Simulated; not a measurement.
The structure in question:

```yaml
crystal:
  lattice:
    - [3.97496, 0.00000, 0.00000]
    - [-1.98748, 3.44242, 0.00000]
    - [0.00000, 0.00000, 25.54802]
  atoms:
    - { symbol: Ge, position: [0.00000, 0.00000, 0.29271] }
    - { symbol: Ge, position: [0.66667, 0.33333, 0.32267] }
    - { symbol: Ge, position: [0.66667, 0.33333, 0.42017] }
    - { symbol: Ge, position: [0.33333, 0.66667, 0.45181] }
    - { symbol: Ge, position: [0.33333, 0.66667, 0.54819] }
    - { symbol: Ge, position: [0.00000, 0.00000, 0.57983] }
    - { symbol: Ge, position: [0.00000, 0.00000, 0.67733] }
    - { symbol: Ge, position: [0.66667, 0.33333, 0.70729] }
```

Characterise the structure given above.

Answer. The element is germanium. The cell holds eight atoms. With all contacts inside bonding distance counted, the coordination numbers are Ge 3 to 4 (mean 3.8). The contacts within bonding distance build Ge layers parallel to (001).

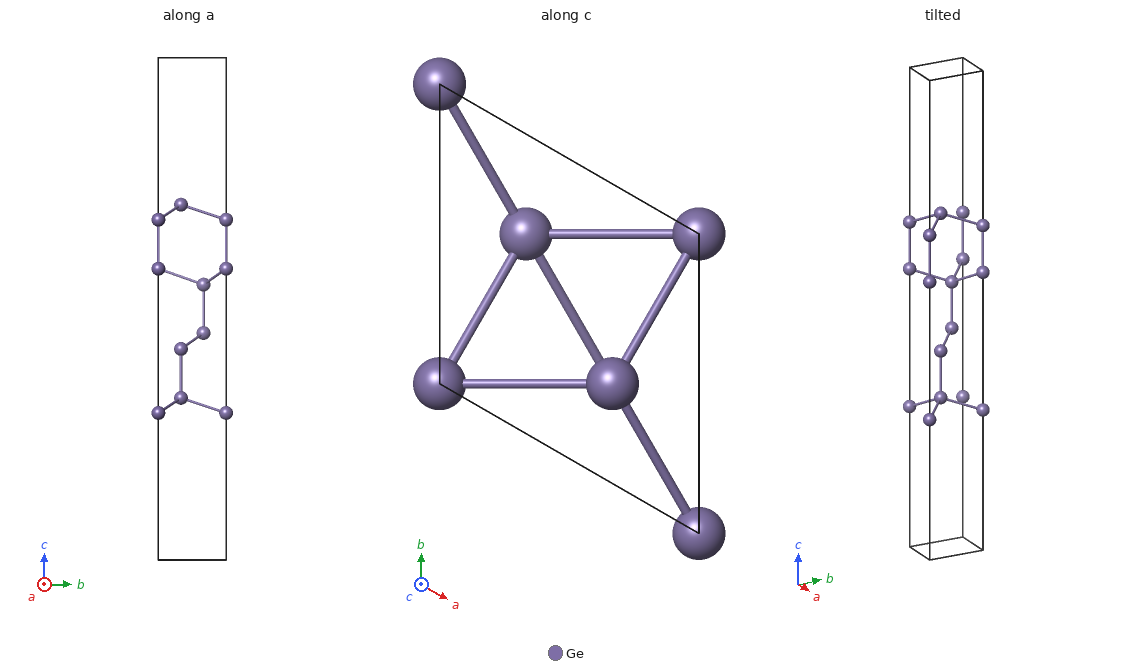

The structure above is drawn in ball-and-stick style and viewed along the a axis, along the c axis and slightly off an axis. The simulation cell is outlined; an atom on or near a face, edge or corner is repeated at each equivalent position. Colours: germanium purple.

Origin of the cell: a structure based on an entry of the Materials Project, from which, or from its relaxed cell, a slab was cut. The atoms were relaxed in a fixed cell with DFT LDA, scalar-relativistic, plane waves, PAW.

Cost: the LDA relaxation behind this (8 atoms in its input) took 30 s (wall time) on 4 threads of Arm Neoverse V2, with a peak memory of 0.85 GiB. Launch command: `dft run input.yaml --threads 4 --pin off --max-ram 8192MiB --backend cpu --events-out ev --progress --plain --runs-dir out`. The host was shared, and the program was a development build.
